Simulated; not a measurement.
# Monte Carlo simulation of the spins in ZnFe₃C

ZnFe₃C (space group Pm3̄m, No. 221), a = 3.773 Å. Classical Heisenberg spins (648 of them), simulated by Monte Carlo with exchange couplings computed with PBEsol.

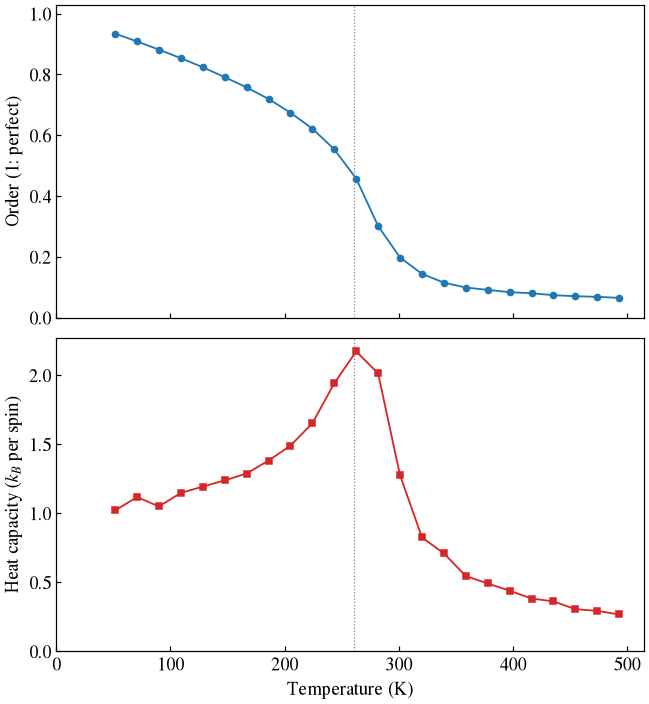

The heat capacity peaks near 261 K, where the ferromagnetic order breaks down; the grid of temperatures makes this uncertain by some 19 K. Mean-field theory with the same couplings puts the transition at 423 K, about 60 % higher, because it leaves out the fluctuations of neighbouring spins. Couplings and temperature belong to the order that was computed; the real material may order differently. Above the peak a little order remains because the simulated piece of crystal is finite, and the scatter of the points is statistical. Towards low temperature the heat capacity tends to one k_B per spin, not to zero: the spins are classical vectors.

The run says nothing on whether this crystal structure is the stable one.

Run time: 12 min on 4 threads of Arm Neoverse V1, shared host (SCF, exchange couplings and bands, from a saved state, PBEsol, spin-polarised, ZnFe3C, 5 atoms, k-mesh 10×10×10, cutoff 420 eV). The earlier runs whose files it reads are not counted.
